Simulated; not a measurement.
# P_F in MgF2 (P4_2/mnm), charge +1

One charge state (+1) of a substitutional impurity in MgF2 (P4_2/mnm), run in a cell of 72 host atoms with 1 F taken out and 1 P put in.

Main program and level: unnamed code; plane-wave PAW DFT, PBEsol; relaxation and single points of a defect supercell at fixed charge in a uniform background.

## (1) Starting point

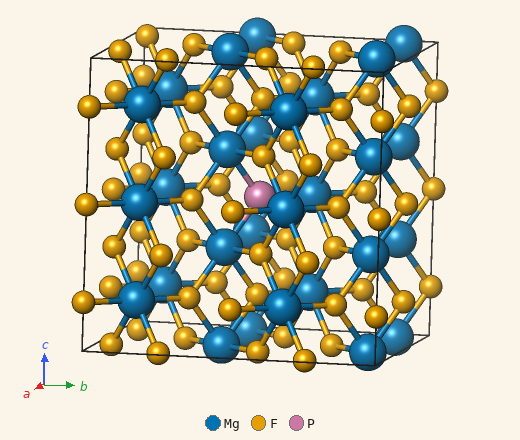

Start, viewed slightly off an axis; magnesium blue, fluorine orange, phosphorus pink. Bonds to atoms that aren't drawn are left out. Some periodic images of atoms are drawn too.

The cell holds 72 atoms: 24 Mg, 47 F and 1 P. Its edges and angles: a = 9.279 Å, b = 9.279 Å, c = 9.191 Å, α = 90.0°, β = 90.0°, γ = 90.0°. It derives from MgF2 (space group P4_2/mnm). Nearest the centre at fractional (0.402, 0.598, 0.500): P28 at 0.00 Å, Mg25 at 1.99 Å, Mg62 at 2.00 Å, Mg68 at 2.00 Å, F48 at 2.58 Å, F29 at 2.82 Å, F15 at 2.82 Å, F35 at 2.82 Å. The cell carries charge +1.

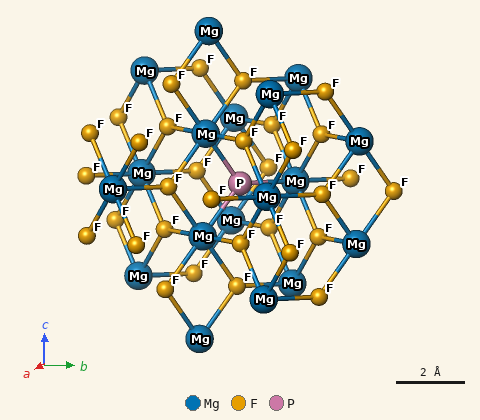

The atoms within 5 Å of the centre.

As a file:

```xyz
72
Lattice="9.2787 0.0000 0.0000 0.0000 9.2787 0.0000 0.0000 0.0000 9.1909" Properties=species:S:1:pos:R:3 pbc="T T T"
Mg    2.3197    2.3197    1.5318
Mg    0.0000    0.0000    0.0000
F     3.2315    3.2315    0.0000
F     3.7276    0.9118    1.5318
F     1.4079    1.4079    0.0000
F     0.9118    3.7276    1.5318
Mg    2.3197    2.3197    4.5955
Mg    0.0000    0.0000    3.0636
F     3.2315    3.2315    3.0636
F     3.7276    0.9118    4.5955
F     1.4079    1.4079    3.0636
F     0.9118    3.7276    4.5955
Mg    2.3197    2.3197    7.6591
Mg    0.0000    0.0000    6.1273
F     3.2315    3.2315    6.1273
F     3.7276    0.9118    7.6591
F     1.4079    1.4079    6.1273
F     0.9118    3.7276    7.6591
Mg    2.3197    6.9591    1.5318
Mg    0.0000    4.6394    0.0000
F     3.2315    7.8709    0.0000
F     3.7276    5.5512    1.5318
F     1.4079    6.0472    0.0000
F     0.9118    8.3669    1.5318
Mg    2.3197    6.9591    4.5955
Mg    0.0000    4.6394    3.0636
F     3.2315    7.8709    3.0636
P     3.7276    5.5512    4.5955
F     1.4079    6.0472    3.0636
F     0.9118    8.3669    4.5955
Mg    2.3197    6.9591    7.6591
Mg    0.0000    4.6394    6.1273
F     3.2315    7.8709    6.1273
F     3.7276    5.5512    7.6591
F     1.4079    6.0472    6.1273
F     0.9118    8.3669    7.6591
Mg    6.9591    2.3197    1.5318
Mg    4.6394    0.0000    0.0000
F     7.8709    3.2315    0.0000
F     8.3669    0.9118    1.5318
F     6.0472    1.4079    0.0000
F     5.5512    3.7276    1.5318
Mg    6.9591    2.3197    4.5955
Mg    4.6394    0.0000    3.0636
F     7.8709    3.2315    3.0636
F     8.3669    0.9118    4.5955
F     6.0472    1.4079    3.0636
F     5.5512    3.7276    4.5955
Mg    6.9591    2.3197    7.6591
Mg    4.6394    0.0000    6.1273
F     7.8709    3.2315    6.1273
F     8.3669    0.9118    7.6591
F     6.0472    1.4079    6.1273
F     5.5512    3.7276    7.6591
Mg    6.9591    6.9591    1.5318
Mg    4.6394    4.6394    0.0000
F     7.8709    7.8709    0.0000
F     8.3669    5.5512    1.5318
F     6.0472    6.0472    0.0000
F     5.5512    8.3669    1.5318
Mg    6.9591    6.9591    4.5955
Mg    4.6394    4.6394    3.0636
F     7.8709    7.8709    3.0636
F     8.3669    5.5512    4.5955
F     6.0472    6.0472    3.0636
F     5.5512    8.3669    4.5955
Mg    6.9591    6.9591    7.6591
Mg    4.6394    4.6394    6.1273
F     7.8709    7.8709    6.1273
F     8.3669    5.5512    7.6591
F     6.0472    6.0472    6.1273
F     5.5512    8.3669    7.6591
```

The host's dielectric constants go in as inputs: (2.03, 2.03, 2.06) for the electrons alone, (5.73, 5.73, 4.84) with the ions, from a response run on this crystal (DFPT, PBEsol) at that run's own cell.

The cell's shortest repeat is 9.2 Å.

The total moment is held at 1 μB.

## (2) Relaxation, PBEsol

Each atom starts 0.05 Å or so off its site in a random direction: a symmetric start keeps its symmetry, and would miss off-centre moves and Jahn–Teller distortions. Forces are taken at one point at (¼, ¼, ¼). The cell holds 1 electron fewer than the neutral one, with a uniform background that keeps it neutral on the whole. The electron count is odd, so at least one spin is unpaired; this run locks the moment at 1 μB.

The input, qp1_M1.relax/input.yaml:

```yaml
crystal:
  lattice:
    - [4.63936861, 0.0, 0.0]
    - [0.0, 4.63936861, 0.0]
    - [0.0, 0.0, 3.06364118]
  atoms:
    - { symbol: Mg, position: [0.5, 0.5, 0.5] }
    - { symbol: Mg, position: [0.0, 0.0, 0.0] }
    - { symbol: F, position: [0.69653738, 0.69653738, 0.0] }
    - { symbol: F, position: [0.80346262, 0.19653738, 0.5] }
    - { symbol: F, position: [0.30346262, 0.30346262, 0.0] }
    - { symbol: F, position: [0.19653738, 0.80346262, 0.5] }
  supercell: [2, 2, 3]
  defects: [{ substitution: { at: 27, symbol: P } }]
total_charge: 1
basis:
  ecutwfc: 420
  xc_grid: 2
hamiltonian:
  xc: pbesol
  pseudopotentials: { kind: paw, paw: { folder: soft_1 }, xc_functional: pbe }
kpoints:
  mp_grid: { grid: [1, 1, 1], shift: [0.25, 0.25, 0.25] }
magnetization:
  spin_polarized: true
  initial_magnetization: 1
  spin_locking: { lock_magnetization: hard }
scf:
  occupations: { method: fixed }
  max_iter: 60
output:
  forces: true
  charged_corrections: { epsilon: [2.03, 2.03, 2.06], static_epsilon: [5.73, 5.73, 4.84] }
relax:
  f_tol: 0.02
  max_steps: 80
  random_displacement: { amplitude: 0.05, seed: 607 }
checkpoint:
  write: "../qp1_M1.relax.run"
  compress: false
  write_wavefunctions: true
  write_every: 100000
```

The run is started by

```bash
$ dft run input.yaml --threads 4 --pin off --max-ram 15073MiB --backend cpu --events-out ev --progress --plain --runs-dir out
```

Numbers of over 12 decimals in the logs are rounded to 6 here.

What it wrote:

```text
[... repeated set-up lines and file paths are left out, and long positions are rounded to six places ...]
Engine: dft, aarch64-unknown-linux-gnu
Pseudopotentials: kind: paw
Pseudopotential: Mg, paw, valence charge 10, recommended cutoff 420 eV (normal), soft_1/Mg.paw
Pseudopotential: F, paw, valence charge 7, recommended cutoff 420 eV (normal), soft_1/F.paw
Pseudopotential: P, paw, valence charge 5, recommended cutoff 420 eV (normal), soft_1/P.paw
Functional definition: PBEsol
  exchange = pbesol_x
  correlation = pbesol_c
Crystal: 72 atoms, lattice volume = 791.292 Å³
Basis set: ecut = 420 eV, 15483 PW (Γ), exchange–correlation on 128×128×128 points (8 copies of the dense FFT grid, shifted against one another)
Bands: 359, of which v1, the nominal top of the filled ones, is band 287 counted from 1 (286 counted from 0)
Symmetry: 1 space group operations
k-points: 1
Non-local potential: Mg, projectors of the file, l = 0: 3, l = 1: 2, l = 2: 1
Non-local potential: F, projectors of the file, l = 0: 2, l = 1: 2, l = 2: 1
Non-local potential: P, projectors of the file, l = 0: 2, l = 1: 2, l = 2: 1
PAW form: soft (Blöchl's): semilocal exchange-correlation on the pseudo side does not see the compensation charge
PAW frozen core: Mg, regenerated for the run's functional, and the local potential with it (the file was generated under x = pbe(κ = 0.804, μ = 0.219515), c = pbe(β = 0.066725))
PAW frozen core: F, regenerated for the run's functional, and the local potential with it (the file was generated under x = pbe(κ = 0.804, μ = 0.219515), c = pbe(β = 0.066725))
PAW frozen core: P, regenerated for the run's functional, and the local potential with it (the file was generated under x = pbe(κ = 0.804, μ = 0.219515), c = pbe(β = 0.066725))
PAW one-centre angular grid: Mg, 110 points (default); XC on 64 Gauss nodes
PAW one-centre angular grid: F, 110 points (default); XC on 64 Gauss nodes
PAW one-centre angular grid: P, 110 points (default); XC on 64 Gauss nodes
Initial density: superposition of atomic densities (chi_scale 0.1, normalization cell, long waves kept (reshape's long-wave potential 0.66 eV rms))
Starting moments: Σ|m| = 1 μB on 72 of 72 sites
Initial wavefunctions: pseudopotential atomic-orbital guess
Functional: x = pbesol(κ = 0.804, μ = 0.123457), c = pbesol(β = 0.046)
SCF iter   1: F=—  HF=-84400.661100 eV  |F-HF|=—  |Δ(HF+E_count)|=         —  Δρ=6.84e-2 (↑6.37e-2 ↓6.84e-2)  dr2=1.50e2  dr2_m=2.11e-1  M=1.000 μB ∫|m|=1.050 μB  β_m=0.30  ethr=3.10e-3  ⟨swp⟩=5.0  Hψ=2142  notcnv=0  defer=140
preconditioner: auto → Resta (q_TF=auto, 2.585 Å⁻¹)  ε∞=3.1  [insulator: Δε(μ)=0.103 eV  Ē_g=17.764 eV  n_scr=250 (ndim 8)  ℏωp=25.8 eV  f_vac=0.002  ε∞_Penn≈3.1]
spin=Collinear: Resta preconditioning applied to the charge; magnetization (m = ρ↑ − ρ↓) channel mixes plain (no charge-response kernel on spin).
SCF iter   2: F=—  HF=-84373.945297 eV  |F-HF|=—  |Δ(HF+E_count)|=    2.67e1  Δρ=3.81e-2 (↑3.60e-2 ↓3.81e-2)  dr2=3.44e1  dr2_m=1.71e-1  M=1.000 μB ∫|m|=1.091 μB  β_m=0.37  ethr=3.10e-3  ⟨swp⟩=3.0  Hψ=1304  notcnv=0  defer=140
SCF iter   3: F=—  HF=-84366.579216 eV  |F-HF|=—  |Δ(HF+E_count)|=    7.37e0  Δρ=2.10e-2 (↑2.02e-2 ↓2.10e-2)  dr2=1.24e1  dr2_m=8.32e-2  M=1.000 μB ∫|m|=1.084 μB  β_m=0.58  ethr=3.10e-3  ⟨swp⟩=2.0  Hψ=1296  notcnv=0  defer=138
SCF iter   4: F=—  HF=-84363.678241 eV  |F-HF|=—  |Δ(HF+E_count)|=    2.90e0  Δρ=7.87e-3 (↑7.16e-3 ↓7.87e-3)  dr2=1.70e0  dr2_m=1.67e-2  M=1.000 μB ∫|m|=1.066 μB  β_m=0.58  ethr=2.16e-3  ⟨swp⟩=3.0  Hψ=1296  notcnv=0  defer=140
SCF iter   5: F=—  HF=-84363.317657 eV  |F-HF|=—  |Δ(HF+E_count)|=   3.61e-1  Δρ=3.39e-3 (↑3.05e-3 ↓3.39e-3)  dr2=2.65e-1  dr2_m=3.64e-3  M=1.000 μB ∫|m|=1.070 μB  β_m=0.62  ethr=2.97e-4  ⟨swp⟩=3.0  Hψ=972  notcnv=0  defer=141
SCF iter   6: F=—  HF=-84363.346789 eV  |F-HF|=—  |Δ(HF+E_count)|=   2.91e-2  Δρ=4.61e-3 (↑4.61e-3 ↓3.75e-3)  dr2=4.81e-1  dr2_m=2.95e-3  M=1.000 μB ∫|m|=1.089 μB  β_m=0.49  ethr=4.63e-5  ⟨swp⟩=3.0  Hψ=1148  notcnv=0  defer=141
SCF iter   7: F=—  HF=-84363.318736 eV  |F-HF|=—  |Δ(HF+E_count)|=   2.81e-2  Δρ=1.07e-3 (↑9.22e-4 ↓1.07e-3)  dr2=2.53e-2  dr2_m=3.77e-4  M=1.000 μB ∫|m|=1.066 μB  β_m=0.49  ethr=4.63e-5  ⟨swp⟩=2.5  Hψ=876  notcnv=0  defer=141
SCF iter   8: F=—  HF=-84363.323359 eV  |F-HF|=—  |Δ(HF+E_count)|=   4.62e-3  Δρ=5.42e-4 (↑5.42e-4 ↓4.82e-4)  dr2=4.21e-3  dr2_m=8.23e-4  M=1.000 μB ∫|m|=1.079 μB  β_m=0.67  ethr=4.41e-6  ⟨swp⟩=2.0  Hψ=965  notcnv=0  defer=141
SCF iter   9: F=—  HF=-84363.335352 eV  |F-HF|=—  |Δ(HF+E_count)|=   1.20e-2  Δρ=1.77e-3 (↑1.77e-3 ↓1.45e-3)  dr2=4.37e-3  dr2_m=1.78e-2  M=1.000 μB ∫|m|=1.248 μB  β_m=0.83  ethr=7.35e-7  ⟨swp⟩=3.0  Hψ=1326  notcnv=0  defer=141  recentre
SCF iter  10: F=-84363.435671 eV  HF=-84363.387303 eV  |F-HF|=4.84e-2  |Δ(HF+E_count)|=   5.20e-2  Δρ=4.02e-3 (↑4.02e-3 ↓3.11e-3)  dr2=8.93e-2  dr2_m=7.11e-2  M=1.000 μB ∫|m|=1.646 μB  β_m=0.75  ethr=7.35e-7  ⟨swp⟩=3.0  Hψ=1394  notcnv=0  defer=141
SCF iter  11: F=-84363.406603 eV  HF=-84363.361602 eV  |F-HF|=4.50e-2  |Δ(HF+E_count)|=   2.57e-2  Δρ=2.95e-3 (↑2.95e-3 ↓1.80e-3)  dr2=1.65e-2  dr2_m=3.91e-2  M=1.000 μB ∫|m|=1.462 μB  β_m=0.25  ethr=7.35e-7  ⟨swp⟩=3.0  Hψ=1458  notcnv=0  defer=141  recentre
SCF iter  12: F=-84363.463953 eV  HF=-84363.423212 eV  |F-HF|=4.07e-2  |Δ(HF+E_count)|=   6.16e-2  Δρ=2.56e-3 (↑2.37e-3 ↓2.56e-3)  dr2=2.46e-2  dr2_m=3.80e-2  M=1.000 μB ∫|m|=1.684 μB  β_m=0.54  ethr=7.35e-7  ⟨swp⟩=3.5  Hψ=1593  notcnv=0  defer=141
SCF iter  13: F=-84363.490198 eV  HF=-84363.490254 eV  |F-HF|=5.62e-5  |Δ(HF+E_count)|=   6.70e-2  Δρ=7.97e-4 (↑7.97e-4 ↓6.55e-4)  dr2=5.89e-3  dr2_m=2.06e-3  M=1.000 μB ∫|m|=1.813 μB  β_m=0.60  ethr=7.35e-7  ⟨swp⟩=4.5  Hψ=2043  notcnv=0  defer=141
SCF iter  14: F=-84363.494261 eV  HF=-84363.494737 eV  |F-HF|=4.76e-4  |Δ(HF+E_count)|=   4.48e-3  Δρ=3.67e-4 (↑3.32e-4 ↓3.67e-4)  dr2=1.64e-3  dr2_m=4.60e-4  M=1.000 μB ∫|m|=1.867 μB  β_m=0.65  ethr=7.35e-7  ⟨swp⟩=3.0  Hψ=1402  notcnv=0  defer=141
SCF iter  15: F=-84363.491717 eV  HF=-84363.488443 eV  |F-HF|=3.27e-3  |Δ(HF+E_count)|=   6.29e-3  Δρ=1.07e-3 (↑8.77e-4 ↓1.07e-3)  dr2=7.50e-3  dr2_m=5.13e-3  M=1.000 μB ∫|m|=1.824 μB  β_m=0.78  ethr=2.87e-7  ⟨swp⟩=4.0  Hψ=1738  notcnv=0  defer=141  recentre
SCF iter  16: F=-84363.495142 eV  HF=-84363.495325 eV  |F-HF|=1.83e-4  |Δ(HF+E_count)|=   6.88e-3  Δρ=2.11e-4 (↑1.19e-4 ↓2.11e-4)  dr2=4.87e-4  dr2_m=9.10e-5  M=1.000 μB ∫|m|=1.859 μB  β_m=0.81  ethr=2.87e-7  ⟨swp⟩=4.0  Hψ=1737  notcnv=0  defer=141
[...]
relax step  10: F+E_penalty+E_count = -84369.14638499 eV  Δ(F+E_penalty+E_count) = -1.879e-1 eV  max|allowed force component| = 5.729e-1 eV/Å  Δτ_max = 0.1950 Å  (6 SCF iters, dr2 threshold 1.00e-4 eV, accepted)
relax step  11: F+E_penalty+E_count = -84369.19622180 eV  Δ(F+E_penalty+E_count) = -4.984e-2 eV  max|allowed force component| = 3.919e-1 eV/Å  Δτ_max = 0.0666 Å  (6 SCF iters, dr2 threshold 1.00e-4 eV, accepted)
relax step  12: F+E_penalty+E_count = -84369.22363177 eV  Δ(F+E_penalty+E_count) = -2.741e-2 eV  max|allowed force component| = 1.461e-1 eV/Å  Δτ_max = 0.0941 Å  (5 SCF iters, dr2 threshold 7.18e-5 eV, accepted)
relax step  13: F+E_penalty+E_count = -84369.22528875 eV  Δ(F+E_penalty+E_count) = -1.657e-3 eV  max|allowed force component| = 4.935e-2 eV/Å  Δτ_max = 0.0121 Å  (6 SCF iters, dr2 threshold 2.97e-6 eV, accepted)
relax step  14: F+E_penalty+E_count = -84369.22557709 eV  Δ(F+E_penalty+E_count) = -2.883e-4 eV  max|allowed force component| = 2.501e-2 eV/Å  Δτ_max = 0.0113 Å  (7 SCF iters, accepted)
SCF iter   1: F=—  HF=-84369.223994 eV  |F-HF|=—  |Δ(HF+E_count)|=         —  Δρ=1.72e-4 (↑1.72e-4 ↓1.60e-4)  dr2=3.67e-4  dr2_m=7.33e-6  M=1.000 μB ∫|m|=1.071 μB  β_m=0.30  ethr=6.57e-7  ⟨swp⟩=5.0  Hψ=1383  notcnv=0  defer=141
SCF iter   2: F=—  HF=-84369.223956 eV  |F-HF|=—  |Δ(HF+E_count)|=   3.88e-5  Δρ=1.20e-4 (↑1.20e-4 ↓1.12e-4)  dr2=1.71e-4  dr2_m=3.73e-6  M=1.000 μB ∫|m|=1.071 μB  β_m=0.62  ethr=6.41e-8  ⟨swp⟩=2.0  Hψ=1165  notcnv=0  defer=135
SCF iter   3: F=—  HF=-84369.223923 eV  |F-HF|=—  |Δ(HF+E_count)|=   3.22e-5  Δρ=1.50e-5 (↑1.50e-5 ↓1.47e-5)  dr2=3.87e-6  dr2_m=5.73e-8  M=1.000 μB ∫|m|=1.071 μB  β_m=0.62  ethr=2.98e-8  ⟨swp⟩=2.0  Hψ=1115  notcnv=0  defer=135
SCF iter   4: F=—  HF=-84369.225727 eV  |F-HF|=—  |Δ(HF+E_count)|=   1.80e-3  Δρ=6.18e-6 (↑5.37e-6 ↓6.18e-6)  dr2=5.72e-7  dr2_m=1.57e-8  M=1.000 μB ∫|m|=1.071 μB  β_m=0.65  ethr=6.75e-10  ⟨swp⟩=3.0  Hψ=1371  notcnv=0  defer=135
iter 5 did not close the SCF: its close was put off for a magnetic moment that had not settled (scf_convergence_deferred on its scf_iter line)
SCF iter   5: F=-84369.225727 eV  HF=-84369.225727 eV  |F-HF|=1.76e-8  |Δ(HF+E_count)|=   9.58e-8  Δρ=1.51e-6 (↑1.42e-6 ↓1.51e-6)  dr2=4.00e-8  dr2_m=2.19e-9  M=1.000 μB ∫|m|=1.071 μB  β_m=0.79  ethr=1.75e-11  ⟨swp⟩=4.0  Hψ=2265  notcnv=0
SCF iter   6: F=-84369.225727 eV  HF=-84369.225727 eV  |F-HF|=4.35e-9  |Δ(HF+E_count)|=   2.50e-8  Δρ=7.01e-7 (↑6.50e-7 ↓7.01e-7)  dr2=8.68e-9  dr2_m=1.52e-10  M=1.000 μB ∫|m|=1.071 μB  ethr=6.98e-12  ⟨swp⟩=2.0  Hψ=2165  notcnv=0
SCF 15 converged in 6 iterations: F = -84369.225727 eV  dr2 = 8.68e-9
relax step  15: F+E_penalty+E_count = -84369.22572728 eV  Δ(F+E_penalty+E_count) = -1.502e-4 eV  max|allowed force component| = 3.152e-3 eV/Å  Δτ_max = 0.0040 Å  (6 SCF iters, accepted)
NSCF: frozen V_eff on 1 k-points
the band table was solved once a step of the walk had ended and its energy, with any forces and stress, was formed, with the checks that follow a solve (2922 applications of the Hamiltonian). They found nothing against the state; [...]
SCF converged after 6 iterations
Stability checked in part: among states of this total moment the steps that led to this state did not find it unstable. No probe was made; neither looks for a lower state of another moment (fixed_total_moment; see scf.lower_state_search)
Magnetization: 1.0000 μB (287.0000 up, 286.0000 down)
Absolute magnetization: 1.0715 μB (∫|ρ↑−ρ↓|, with the PAW one-centre terms)
Spin contamination: 0.0034 ħ² per cell (⟨S²⟩ above its minimum at these occupations)
Per-site moments (μB) at R_I (Å): [(1.1099108857636547e-5, 0.807938), (4.554012908940027e-6, 0.815577), (0.000309462, 0.816670), [... 69 left out ...]
Free energy (F): -84369.225727 eV
Harris-Foulkes:  -84369.225727 eV  (|F-HF|=4.35e-9)
Internal energy: -84369.225727 eV  (E = F + TS)
E sigma→0 (E₀):  -84369.225727 eV
Fermi energy:    5.595831 (↑ 5.358448, ↓ 5.595831) eV
--- Per-component energies (eV) ---
  E_band       = -9754.596150
  E_kinetic    = 11116.283457
  E_local      = -66184.514807  (includes V_loc(G=0)·N_el)
  E_nonlocal   = 8832.792132
  E_hartree    = 23221.508525
  E_xc         = -4298.067002
  E_vxc        = -5519.589495  (∫ρ·V_xc dr)
  E_paw        = -16817.269499  (= ΣΔE_a)
  E_vpaw       = -4442.610317  (= ΣTr[D̂ρ^β])
  E_aug_tail   = 0.028524  (compensation charges beyond the density's cutoff)
  E_ewald      = -40243.440655
  E_core_change = 3.453597  (= ΣΔE_core)
  E_smearing   = -0.000000  (= −TS)
  E_closure    = 0.000000  (closes the sum)
  E_deformation_potential = 13.025802  (in the stress; not in F)
  Σ components = -84369.225727   (vs F -84369.225727, Δ=0.00e0)
--- Forces (eV/Å), atoms counted from 1 ---
  atom   1  Mg    -0.00031312     0.00023660    -0.00038860
  atom   2  Mg    -0.00030567     0.00034357    -0.00018846
  [... 12 atoms left out ...]
  atom  15  F     -0.00004871    -0.00028204    -0.00023015
  [... 9 atoms left out ...]
  atom  25  Mg    -0.00015913     0.00131512     0.00031654
  [... 2 atoms left out ...]
  atom  28  P      0.00049152    -0.00155217    -0.00029313
  atom  29  F     -0.00028078     0.00052905    -0.00118239
  [... 3 atoms left out ...]
  atom  33  F     -0.00002620     0.00019411    -0.00107624
  [... 1 atom left out ...]
  atom  35  F     -0.00051158     0.00040314     0.00106192
  [... 12 atoms left out ...]
  atom  48  F     -0.00051488    -0.00008765     0.00007580
  [... 13 atoms left out ...]
  atom  62  Mg    -0.00012010    -0.00061092    -0.00048073
  [... 5 atoms left out ...]
  atom  68  Mg    -0.00006400    -0.00078193     0.00067861
  [... 2 atoms left out ...]
  atom  71  F     -0.00051099    -0.00113114    -0.00014313
  [... 1 atom left out ...]
  max |Σ_I F_I| component: 5.27e-5 eV/Å
--- Charged-cell corrections in eV (Makov–Payne, q = +1.000 e, ε = [5.730, 5.730, 4.840]) ---
  F (periodic)     = -84369.225727  (uncorrected; the corrections below are reported, never added to it)
  E_corr1          = +0.406973  (monopole, q²α_M/2ε̄L, of the cell on which ε is isotropic)
  F Makov-Payne    = -84368.818755  (F + E_corr1; no measured alignment; for a localised charge, not one spread in a band: unchecked)
  no potential alignment in this run, which stands beside a crystal: run the host's input off dft write-host-input, and read the two finished runs by dft place-levels (neither reads a slab, a wire or a sheet, whose cell leaves a vacuum)
--- Band table (eV) ---
  k-point 0 ↑: bands = ["-68.4073", "-68.3865", "-68.3860", "-68.1352", [... 351 left out ...] "17.8919", "17.9579", "18.0044", "18.0710"]
  k-point 0 ↓: bands = ["-68.4073", "-68.3864", "-68.3859", "-68.1295", [... 351 left out ...] "17.8995", "17.9788", "18.0240", "18.0836"]
--- Relaxed structure (15 steps of the walk, 15 accepted, 0 SCFs on fresh bases) ---
  F+E_penalty+E_count = -84369.22572728 eV   max|allowed force component| = 3.152e-3 eV/Å
  atoms:
    - { symbol: Mg, position: [0.249951, 0.253212, 0.164752] }
    - { symbol: Mg, position: [0.002205, -0.001333, 0.000148] }
    [... 12 atoms left out ...]
    - { symbol: F, position: [0.352198, 0.350552, 0.664553] }
    [... 9 atoms left out ...]
    - { symbol: Mg, position: [0.207347, 0.771964, 0.500040] }
    [... 2 atoms left out ...]
    - { symbol: P, position: [0.438310, 0.672636, 0.500314] }
    - { symbol: F, position: [0.149166, 0.651565, 0.332973] }
    [... 3 atoms left out ...]
    - { symbol: F, position: [0.323294, 0.876665, 0.677101] }
    [... 1 atom left out ...]
    - { symbol: F, position: [0.149226, 0.651566, 0.667198] }
    [... 12 atoms left out ...]
    - { symbol: F, position: [0.597322, 0.383628, 0.500126] }
    [... 13 atoms left out ...]
    - { symbol: Mg, position: [0.522679, 0.480263, 0.323136] }
    [... 5 atoms left out ...]
    - { symbol: Mg, position: [0.522785, 0.480260, 0.677178] }
    [... 2 atoms left out ...]
    - { symbol: F, position: [0.677428, 0.632109, 0.672513] }
    [... 1 atom left out ...]
```

Run time: 9 min. Hardware: 4 threads of Arm Neoverse V1, shared host; peak memory 3.2 GiB; 36 min of CPU time.

[end of part 1 of 2]

[Logs are printed without paths, hosts, clocks, repeated set-up lines and the standing remarks that a program may print on its own settings, such as how far it seeks lower states.]

[Hosts, paths, dates, database ids (printed as entryN), source tags and the programs' standing remarks are cut or masked in the printed files.]

[A defect's name tells the site on which it was built; relaxed atoms can leave that site.]

[For some hosts the program warned that the k-mesh of the response run may be too coarse for force constants and the static dielectric constant; such warnings are not shown here.]
